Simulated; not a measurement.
# The vacancy V_Zn in ZnO (P6_3mc) at charge 0, part 2 of 2

Wanted: the geometry of V_Zn at charge 0 in ZnO (P6_3mc), and the states that it brings. We take a cell of 72 host atoms with 1 Zn taken out.

Plane-wave PAW DFT, r2SCAN; relaxation and single points of a defect supercell.

So far: Set-up; Relaxing the atoms, r2SCAN.

## (2) Relaxing the atoms, r2SCAN (continued)

Level of this step: plane-wave PAW DFT, r2SCAN; relaxation of all atoms of a defect supercell; PAW set soft_1.

The steps of the relaxation:

| step | energy less that of the first step (eV) | largest force component (eV/Å) |
| --- | --- | --- |
| 1 | 0.0000 | 1.3831 |
| 2 | -0.9261 | 0.9422 |
| 3 | -1.6091 | 0.1022 |
| 4 | -1.6152 | 0.0208 |
| 5 | -1.6153 | 0.0395 |
| 6 | -1.6168 | 0.0232 |
| 7 | -1.6171 | 0.0040 |

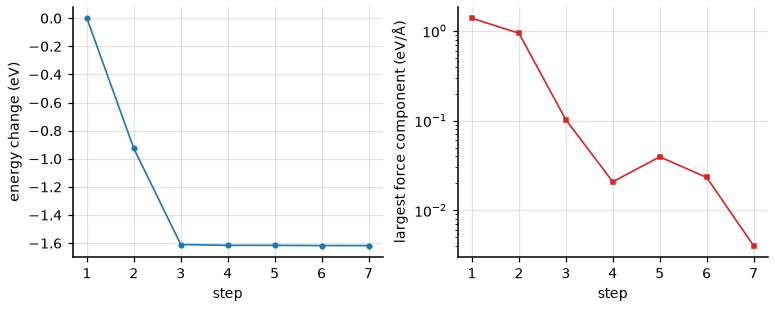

Energy and largest force along the relaxation.

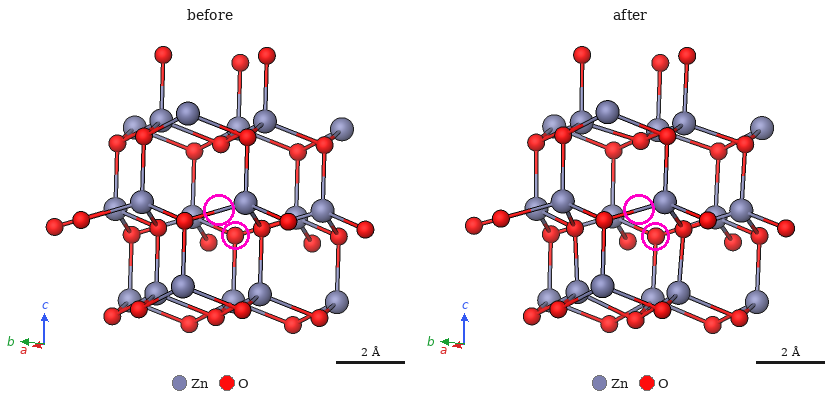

Before and after: the atoms that start within 5 Å of the centre. O35, which moves most, is ringed if it is among them. A ring with no atom in it marks the empty centre.

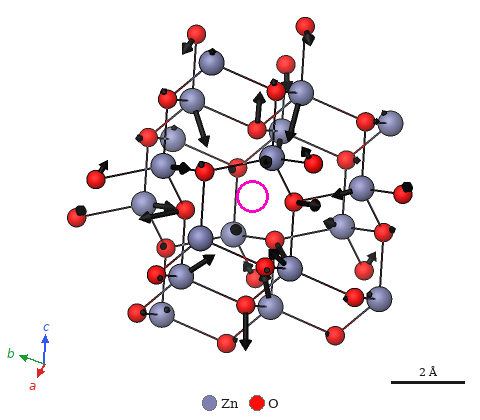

Displacements in the relaxation from the typed sites near the centre, exaggerated, the mean shift taken out; the longest in the cell stands for 0.10 Å. A ring marks the centre wherever it is empty.

The atoms that moved most (Å, from the sites as typed, ahead of the random displacement, the mean shift of all atoms taken out):

| atom | dx | dy | dz | length |
| --- | --- | --- | --- | --- |
| O35 | 0.085 | -0.049 | -0.025 | 0.101 |
| Zn34 | -0.003 | 0.002 | -0.094 | 0.094 |
| O42 | -0.006 | 0.085 | -0.030 | 0.091 |
| O11 | -0.075 | -0.038 | -0.029 | 0.089 |
| Zn13 | 0.031 | 0.012 | -0.080 | 0.086 |
| O36 | 0.008 | -0.006 | -0.084 | 0.084 |
| Zn44 | 0.008 | -0.032 | -0.078 | 0.084 |
| Zn37 | -0.019 | 0.011 | -0.077 | 0.080 |

The largest force component ends at 0.0040 eV/Å, within the tolerance of 0.02 eV/Å. The energy fell by 1.62 eV, counted from the randomly displaced start.

The atoms nearest to the centre after the run:

| atom | distance (Å) |
| --- | --- |
| O39 | 2.021 |
| O11 | 2.029 |
| O35 | 2.035 |
| O42 | 2.040 |
| Zn13 | 3.072 |
| Zn37 | 3.078 |
| Zn44 | 3.081 |
| Zn33 | 3.088 |
| Zn9 | 3.095 |
| Zn40 | 3.100 |
| Zn6 | 3.133 |
| Zn14 | 3.136 |
| Zn69 | 3.142 |
| Zn30 | 3.142 |
| Zn45 | 3.145 |

## (3) Levels and charges at this geometry

Defect states can disperse in a cell of this size, so the energy is taken again at a 2×2×2 shifted mesh, on the relaxed structure. This run also reports how far each state near the gap is spread.

The sampling is now a 2×2×2 shifted mesh.

q0.point/input.yaml

```yaml
crystal:
  checkpoint: "../q0.relax_smeared.run"
  host: checkpoint
basis:
  ecutwfc: 500
  xc_grid: 2
hamiltonian:
  xc: r2scan
  pseudopotentials: { kind: paw, paw: { folder: soft_1 } }
kpoints:
  mp_grid: { grid: [2, 2, 2], shift: [0.5, 0.5, 0.5] }
scf:
  occupations: { method: fermi_dirac, width: 0.01 }
  max_iter: 100
output:
  forces: true
  eigenvalues: true
  charged_corrections:
    epsilon: [5.3, 5.3, 5.34]
    static_epsilon: [10.07, 10.07, 10.93]
    defect_position: [0.444444, 0.555556, 0.500209]
  eigenstates: { localisation: true }
  populations: true
  band_densities: [{ bands: [v1, v1] }, { bands: [c1, c1] }]
  write_density: true
  write_potential: true
  volumetric_format: npy
checkpoint:
  read: "../q0.relax_smeared.run"
  write: "../q0.point.run"
  compress: false
  write_wavefunctions: false
  write_every: 100000
```

Run with:

```console
$ dft run input.yaml --threads 8 --pin off --max-ram 15073MiB --backend cpu --events-out ev --progress --plain --runs-dir out
```

Numbers of over 12 decimals in the logs are rounded to 6 here.

The program printed:

```text
[...]
crystal.checkpoint: the structure is that of <dir>, a `relax` run, at its step 7: its result, under r2scan at a charge of 0 e; 71 atoms read, 0 with a starting moment; crystal.structure_sha256 for this input is
[...]
Crystal: 71 atoms, lattice volume = 812.558 Å³
Basis set: ecut = 500 eV, 20719 PW (Γ), exchange–correlation on 144×144×150 points (8 copies of the dense FFT grid, shifted against one another)
Bands: 389, of which v1, the nominal top of the filled ones, is band 318 counted from 1 (317 counted from 0)
Symmetry: 1 space group operations
[...]
k-points: 4 of 8 (time reversal used)
[...]
Stability of the state it starts from, as read at its close in the unpolarized treatment: not read negative (Ritz values of 1 − χ₀K, real part plus size of imaginary part, from 1.1 to 1.2, by its mixing steps under no symmetry)
[...]
SCF iter  22: F=-136885.041455 eV  HF=-136885.041455 eV  |F-HF|=8.26e-8  |Δ(HF+E_count)|=   4.54e-9  Δρ=3.63e-6  dr2=9.29e-8  dr2_τ=1.47e-9  ethr=1.57e-11  ⟨swp⟩=8.0  Hψ=9071  notcnv=0
SCF 1 converged in 22 iterations: F = -136885.041455 eV  dr2 = 9.29e-8
[...]
SCF converged after 22 iterations
Free energy (F): -136885.041455 eV
[...]
Internal energy: -136885.027902 eV  (E = F + TS)
E sigma→0 (E₀):  -136885.034678 eV
Entropy (-TS):   -0.013554 eV (-0.191 meV/atom)
Fermi energy:    7.177098 eV
[...]
--- Forces (eV/Å), atoms counted from 1 ---
  atom   1  Zn     0.07372842    -0.00915209    -0.00217499
  atom   2  Zn     0.01205266     0.01978804    -0.00412548
  [... 6 atoms left out ...]
  atom   9  Zn     0.06085190    -0.03071613    -0.01484695
  [... 1 atom left out ...]
  atom  11  O      0.04352607    -0.06615884     0.01508276
  [... 1 atom left out ...]
  atom  13  Zn     0.00911679     0.05456493     0.01178698
  [... 19 atoms left out ...]
  atom  33  Zn     0.05179969    -0.01838725     0.04921699
  [... 1 atom left out ...]
  atom  35  O      0.01883164    -0.01425955    -0.00469351
  [... 1 atom left out ...]
  atom  37  Zn    -0.02280436     0.01936372    -0.02358864
  [... 1 atom left out ...]
  atom  39  O     -0.02470007     0.01045420     0.03949325
  atom  40  Zn     0.04827528    -0.02270039     0.00397114
  [... 1 atom left out ...]
  atom  42  O      0.08634083    -0.01155746     0.00448918
  [... 1 atom left out ...]
  atom  44  Zn    -0.06039104    -0.02325680     0.00026031
  [... 27 atoms left out ...]
  max |Σ_I F_I| component: 2.71e-3 eV/Å
--- Band table (eV) ---
[...]
[... further k-points left out ...]
--- Löwdin populations: 71 sites ---
  site symbol       q [e]
     0     Zn     10.5048
     1     Zn     10.5027
  [... 6 atoms left out ...]
     8     Zn     10.4893
  [... 1 atom left out ...]
    10      O      7.2184
  [... 1 atom left out ...]
    12     Zn     10.4872
  [... 19 atoms left out ...]
    32     Zn     10.4878
  [... 1 atom left out ...]
    34      O      7.2155
  [... 1 atom left out ...]
    36     Zn     10.4869
  [... 1 atom left out ...]
    38      O      7.2412
    39     Zn     10.4891
  [... 1 atom left out ...]
    41      O      7.2179
  [... 1 atom left out ...]
    43     Zn     10.4873
  [... 27 atoms left out ...]
  spilling = 0.009198 (of n_electrons = 636.000000)
--- Band densities, each state counted as filled ---
  window                                       electrons  max residual (eV)  cut levels
  bands: [v1, v1]                               2.000000             3.8e-9           0
  bands: [c1, c1]                               2.000000             2.3e-6           0
```

Elapsed: 2.2 min, on 8 threads of Arm Neoverse V2, shared host; peak memory 7.1 GiB.

Under r2SCAN at a 2×2×2 shifted mesh the largest force component on this structure is 0.10 eV/Å, so it isn't at rest in these settings.

States next to the filling edge at the first k-point, on the run's own zero (eigenstates.tsv). The participation number counts the atoms that a state is spread over, of 71; bands count from 0.

| spin | band | energy (eV) | occupation | participation | largest share on | share |
| --- | --- | --- | --- | --- | --- | --- |
| both | 313 | 6.839 | 2.00 | 45.8 | O39 | 0.06 |
| both | 314 | 6.870 | 2.00 | 50.4 | O39 | 0.06 |
| both | 315 | 6.920 | 2.00 | 34.3 | O39 | 0.09 |
| both | 316 | 6.971 | 2.00 | 35.9 | O11 | 0.10 |
| both | 317 | 7.101 | 2.00 | 13.9 | O39 | 0.23 |
| both | 318 | 7.173 | 1.20 | 19.4 | O35 | 0.17 |
| both | 319 | 10.079 | 0.00 | 69.4 | O54 | 0.02 |
| both | 320 | 10.931 | 0.00 | 58.4 | O62 | 0.03 |
| both | 321 | 11.031 | 0.00 | 57.5 | Zn34 | 0.03 |
| both | 322 | 11.272 | 0.00 | 66.8 | O4 | 0.02 |
| both | 323 | 11.871 | 0.00 | 56.2 | O27 | 0.03 |

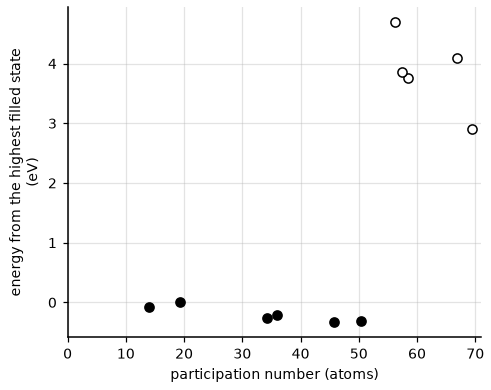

States next to the filling edge at the first k-point: energy against spread. Filled marks are occupied, open marks empty.

Valence electrons by atom (Löwdin), nearest atoms first, with the excess over far atoms of the same element, which can also hold differences between inequivalent host sites (the log counts sites from 0):

| atom | distance from the centre (Å) | electrons | excess |
| --- | --- | --- | --- |
| O39 | 2.02 | 7.241 | -0.069 |
| O11 | 2.03 | 7.218 | -0.092 |
| O35 | 2.04 | 7.215 | -0.095 |
| O42 | 2.04 | 7.218 | -0.092 |
| Zn13 | 3.07 | 10.487 | -0.015 |
| Zn37 | 3.08 | 10.487 | -0.015 |
| Zn44 | 3.08 | 10.487 | -0.015 |
| Zn33 | 3.09 | 10.488 | -0.014 |

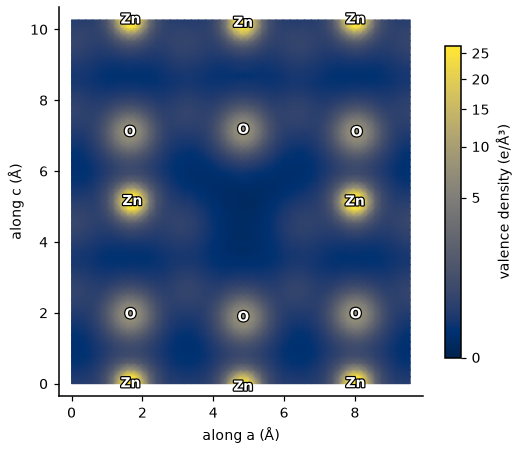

Valence density in the ac plane at fractional y = 0.556, through the centre, with atoms of Zn and O within 0.45 Å of it. It is the smooth field of the valence electrons, not physical close to the nuclei. The colour scale is stretched toward low values.

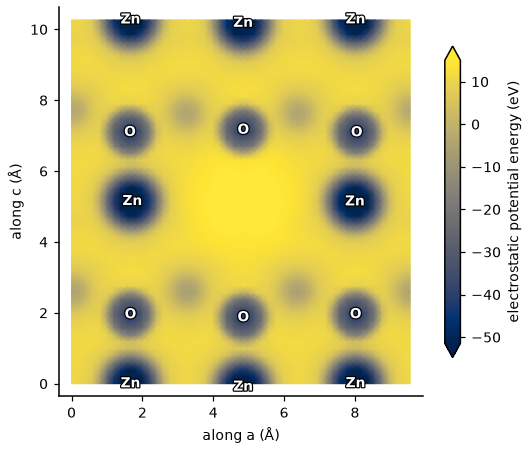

Electrostatic potential energy in the ac plane at fractional y = 0.556, through the centre, with atoms of Zn and O within 0.45 Å of it. With pseudopotentials it is smooth inside the atoms' cores, unlike the true potential.

## (4) Results

* charge: 0
* total moment: none, the run has no spin polarisation
* energy over the lowest state of this charge, uncorrected: 0.05 eV
* energy gained in the first finished relaxation of this state as set up: 1.62 eV, from the randomly displaced start
* largest displacement from the ideal sites: 0.10 Å
* atoms nearest to the centre: O 2.02, O 2.03, O 2.04, O 2.04, Zn 3.07, Zn 3.08, Zn 3.08, Zn 3.09, Zn 3.09, Zn 3.10, Zn 3.13, Zn 3.14 Å
* states at the filling edge: filled in part

What this shows: At charge 0 the cell relaxes by 1.62 eV from its start (a figure that depends in part on that start) in its first finished relaxation; after the last one (r2SCAN) atoms stand up to 0.10 Å from the ideal sites. place-levels (r2SCAN) holds charge 0 at 2 μB (lowest) and 0 μB (0.05 eV over the lowest), and puts (+1/0) at 0.00 eV (with band filling) and (0/−1) at 0.16 eV above the valence top, with a gap of 1.30 eV. Another run of this charge, with another spin or start, lies 0.05 eV lower under r2SCAN at a 2×2×2 shifted mesh, a margin that sampling or further relaxation can turn. The energy fell by 1.617 eV from the randomly displaced start; against the sites as typed, O35 ends farthest off, by 0.10 Å, once the mean shift is taken out. Under r2SCAN at a 2×2×2 shifted mesh, some levels at the filling edge are filled in part, under a smearing of 0.01 eV. Fixed occupations did not converge here, and a width of 0.01 eV did. Limits: r2SCAN makes the gap too small and tends to spread out bound carriers; force components of up to 0.10 eV/Å remain in a run at the final settings.

[Logs are printed without paths, hosts, clocks, repeated set-up lines and the standing remarks that a program may print on its own settings, such as how far it seeks lower states.]

[Hosts, paths, dates, database ids (printed as entryN), source tags and the programs' standing remarks are cut or masked in the printed files.]

[A defect's name tells the site on which it was built; relaxed atoms can leave that site.]

[For some hosts the program warned that the k-mesh of the response run may be too coarse for force constants and the static dielectric constant; such warnings are not shown here.]
